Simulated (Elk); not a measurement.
# Energy of HfB along an even scaling of the cell

System: HfB (2 atoms in the cell).
Method: Kohn-Sham DFT of a periodic cell, PBEsol, APW+lo converged, no spin polarisation (Elk 11.2.3 (patched build)).

The 7 runs differ only in the geometry, by an even scaling of the cell at fixed fractional positions. The structure derives from an entry of the Crystallography Open Database.

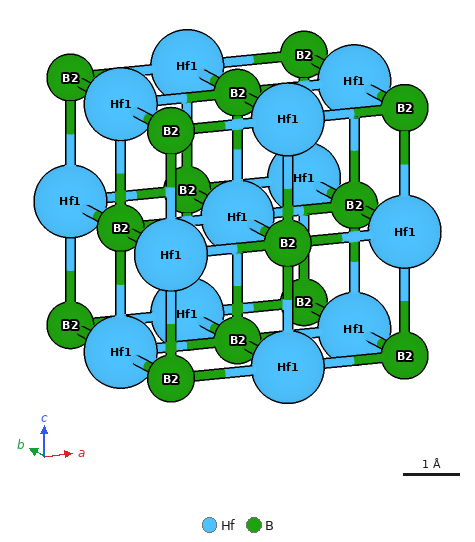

Figure 1. The structure of run 4 (ball-and-stick view of the cell 4 times as large as that of the calculation, set on its symmetry axes, seen slightly off an axis; atoms are numbered from 1 in the order of the input). An atom can appear more than once, as a periodic image.

### Input of run 4
```
tasks
  0

xctype
  22

rgkmax
  10.0

gmaxvr
  20.0

lmaxapw
  10

lmaxo
  8

nrmtscf
  1.5

nxlo
  2

lorbcnd
  .true.

nempty
  8

epspot
  1e-06

epsengy
  1e-05

maxscl
  120

stype
  3

swidth
  0.001837466

tforce
  .true.

sppath
  './'

avec
  0.00000000000 4.36526734789 4.36526734789
  4.36526734789 0.00000000000 4.36526734789
  4.36526734789 4.36526734789 0.00000000000

atoms
  2
  'Hf.in'
  1
  0.5000000000 0.5000000000 0.5000000000   0.000 0.000 0.000
  'B.in'
  1
  0.0000000000 0.0000000000 0.0000000000   0.000 0.000 0.000

ngridk
  10 10 10
```

Command:
```bash
OMP_NUM_THREADS=2 elk
```

Run 5 has the same physical settings and fractional positions; its lattice vectors (Å) are:
```
   0.000000    2.325298    2.325298
   2.325298    0.000000    2.325298
   2.325298    2.325298    0.000000
```

### Results, with one run withheld

```csv
run,volume per atom (Å³),"free energy per atom, from the lowest run given (meV)"
1,11.587,221.86
2,11.833,163.30
3,12.080,114.44
4,12.326,74.40
5,12.573,?
6,12.819,17.84
7,13.066,0.00
```

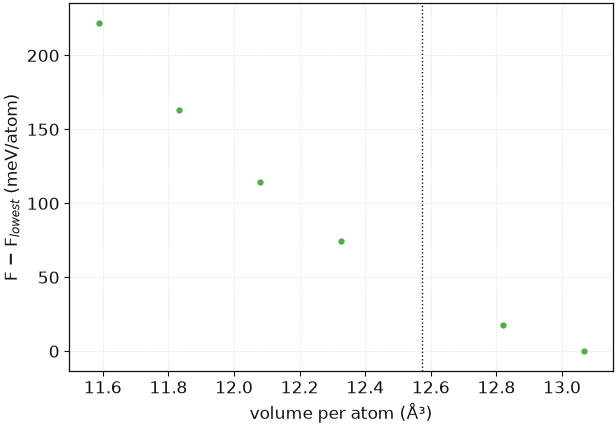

Figure 2. Free energy per atom of the runs given; the dotted line marks run 5.

Estimate the energy of run 5 from the others.

A cubic polynomial in V^(−2/3) (the Birch–Murnaghan form), fitted to the 6 runs given, misses them by at most 0.07 meV per atom. With x = V^(−2/3) − 0.18801 Å⁻², it reads F = 83.279 + 15028 x + 5.5053e+05 x² − 2.0507e+05 x³ (meV per atom). At run 5 it gives 42.39 meV per atom, and the run itself gives 42.43. The fit has no minimum inside this range.

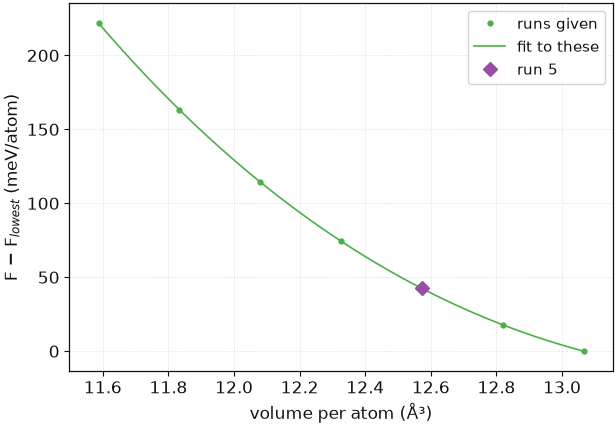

Figure 3. The fit and the withheld run.

### End of the output (run 5)
```
[...]
 core                        :    48.00000000
 valence                     :    29.00000000
 interstitial                :    3.552304636
 muffin-tins (core leakage)
  species : 1 (Hf)
   atom 1                    :    69.91982221     (  0.2922309484E-05)
  species : 2 (B)
   atom 1                    :    3.527873156     (  0.3060273196E-03)
 total in muffin-tins        :    73.44769536
 total calculated charge     :    76.99967547
 total charge                :    77.00000000
 error                       :   0.3245278359E-03

┌──────────────────────────────┐
│ Self-consistent loop stopped │
└──────────────────────────────┘

Warning : core states of species 2 leak from the muffin-tin :   0.3060273196E-03

Wrote STATE.OUT

Warning : forces can be off the total's slope at a low rgkmax or by a GGA

Forces :
 species :    1 (Hf)
  atom :    1
   Hellmann-Feynman          :     0.00000000    0.00000000   -0.00000000
   IBS                       :     0.00000000   -0.00000000    0.00000000
   total force               :     0.00000000   -0.00000000   -0.00000000
   total magnitude           :     0.00000000
 species :    2 (B)
  atom :    1
   Hellmann-Feynman          :    -0.00000000    0.00000000   -0.00000000
   IBS                       :     0.00000000   -0.00000000    0.00000000
   total force               :    -0.00000000    0.00000000    0.00000000
   total magnitude           :     0.00000000
```

The program warns: core states of species 2 leak from the muffin-tin; forces can be off the total's slope: 2 to 8 per cent in diamond at rgkmax 7 and under, 4e-4 Ha/bohr in iron by PBE: check them with a larger rgkmax. Spin–orbit coupling is left out, which matters for Hf.

Cost: 7 timed runs behind this (PBEsol equation of state; inputs of 2 atoms) took 51 to 58 s of wall time each (median 54 s), on 2 threads of Arm Neoverse V2. The hosts were shared with other jobs.
